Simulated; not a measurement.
**Run report: CH5FOSSi, single-point calculation**

CH5FOSSi, computed with RKS PBE0-D4/def2-TZVPP.

The geometry is a transition state. The reaction was set up to form O5–H6 and H1–F7 and to break H1–S2 and H6–F7 (atoms counted from 1 in the order of the input); sticks are drawn by distance alone. The geometry comes from this level: PBE0-D4/def2-TZVP.

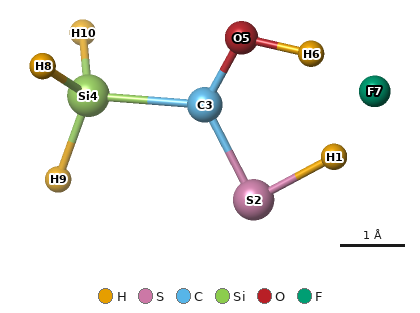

Figure 1. The input geometry (ball-and-stick view, seen at a tilt; atoms are numbered from 1 in the order of the input).

Input:
```yaml
crystal:
  periodic: [false, false, false]
  atoms:
    - {symbol: H, position_ang: [1.395163, 1.289781, -1.384673]}
    - {symbol: S, position_ang: [1.675284, 0.012565, -0.597658]}
    - {symbol: C, position_ang: [0.067125, 0.044377, -0.060965]}
    - {symbol: Si, position_ang: [-0.572366, -1.317996, 1.119191]}
    - {symbol: O, position_ang: [-0.756515, 0.942737, -0.399357]}
    - {symbol: H, position_ang: [-0.219156, 1.692942, -1.106368]}
    - {symbol: F, position_ang: [0.612006, 2.226209, -1.763709]}
    - {symbol: H, position_ang: [-0.974011, -0.646646, 2.377934]}
    - {symbol: H, position_ang: [0.515209, -2.294476, 1.349753]}
    - {symbol: H, position_ang: [-1.742838, -1.949594, 0.465954]}
basis:
  gaussian: {orbitals: def2-TZVPP}
hamiltonian: {xc: pbe0, dispersion: d4}
output: {orbitals: {seedname: orbitals}}
```

Command:
```bash
dft run in.yaml --threads 4 --pin off --events-out ev --progress --plain --max-ram 9574MiB
```

Output:
```
Functional definition: PBE0
  name "PBE0"
  cite "Adamo & Barone, J. Chem. Phys. 110, 6158 (1999) doi:10.1063/1.478522"
  cite "Perdew, Burke & Ernzerhof, Phys. Rev. Lett. 77, 3865 (1996) doi:10.1103/PhysRevLett.77.3865"
  parent pbe
  parameter a = 0.25
  parameter kappa = 0.804
  parameter beta = 0.06672455060314922
  exchange = (1 - a)*pbe_x(kappa = kappa, mu = beta*pi^2/3) + a*exact_x
  correlation = pbe_c(beta = beta)
1388 factors; their error is unknown
mean field evaluation 1: about -24580.2233 eV, gradient 5.2e1 eV
mean field evaluation 2: about -24566.6176 eV, gradient 9.8e1 eV
mean field evaluation 4: about -24584.8078 eV, gradient 7.3e0 eV
mean field evaluation 8: about -24584.9060 eV, gradient 3.7e-1 eV
mean field evaluation 16: about -24584.9491 eV, gradient 3.5e-4 eV
mean field -24584.94912508 eV, -903.4802160696 hartree, gradient 4.2e-5 eV, S^2 0.000000; 0 other end points of the search recorded, 0 dependent functions left out
reference -24584.94915450 eV, -903.4802171510 hartree; 29, 29 occupied and 218, 218 virtual orbitals, 1388 factors
Total energy: -24585.13872103 eV, -903.4871835923 hartree
```

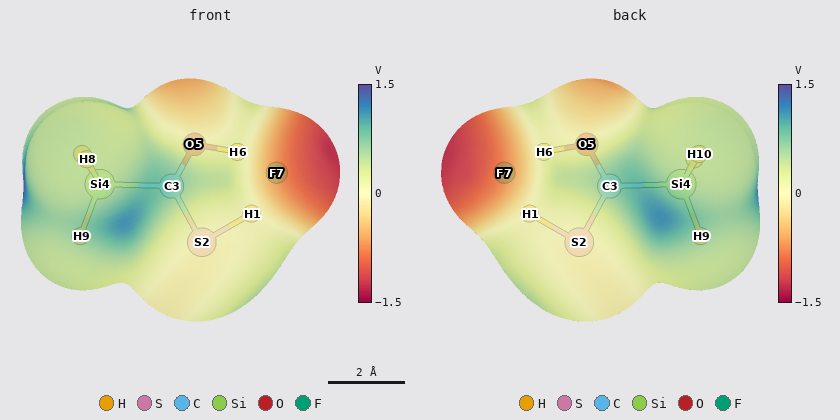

Figure 2. The electrostatic potential painted on the density surface at 0.001 e/bohr³, seen face on and from behind; red is negative and blue positive.

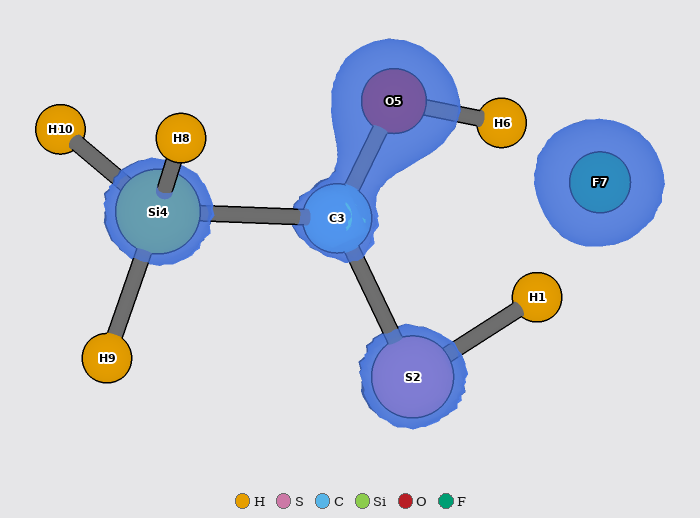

Figure 3. Isosurface of the electron density at 2 e/Å³ (blue), seen at a tilt. At this value the surface falls into five separate pieces. It is pinched off along the F···H (1.19 Å), C–S (1.70 Å) and C–Si (1.91 Å) contacts. On the grid the lowest density along these lines, outside the cores, is 1.1 e/Å³ (F···H, 1.19 Å), 2.5 e/Å³ (C–O, 1.26 Å), 1.5 e/Å³ (C–S, 1.70 Å) and 0.77 e/Å³ (C–Si, 1.91 Å).

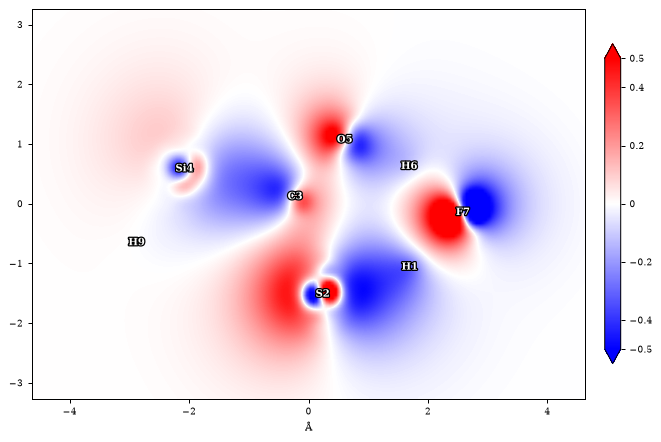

Figure 4. The HOMO−1 on the plane of atoms C3, O5 and H6 (values in Å⁻³ᐟ²; the overall sign is arbitrary). Its weight (Hirshfeld) is mainly on S2 (40 %), F7 (25 %), C3 (10 %) and Si4 (10 %). Its energy is −8.53 eV.

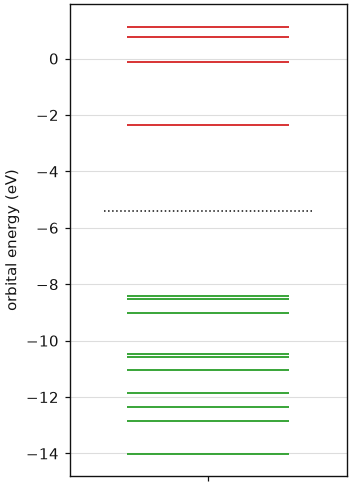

Figure 5. Orbital energies near the frontier; the dotted line parts filled from empty levels, and levels within 0.02 eV of each other stand side by side. Highest filled −8.43 eV, lowest empty −2.36 eV, 6.07 eV apart.

Summary:

```json
{"quantity": "outcome", "value": "converged"}
{"quantity": "total energy", "value": "−24585.1387 eV"}
{"quantity": "mean-field energy", "value": "−24584.9492 eV"}
{"quantity": "dispersion energy", "value": "−0.1896 eV"}
{"quantity": "SCF solution under orbital rotations", "value": "stable"}
{"quantity": "HOMO", "value": "−8.43 eV"}
{"quantity": "LUMO", "value": "−2.36 eV"}
{"quantity": "hardware", "value": "4 threads of Arm Neoverse V1, 23 GiB of memory available, shared host"}
{"quantity": "wall time", "value": "3.6 s (CPU time 14 s)"}
{"quantity": "peak memory", "value": "0.63 GiB"}
```
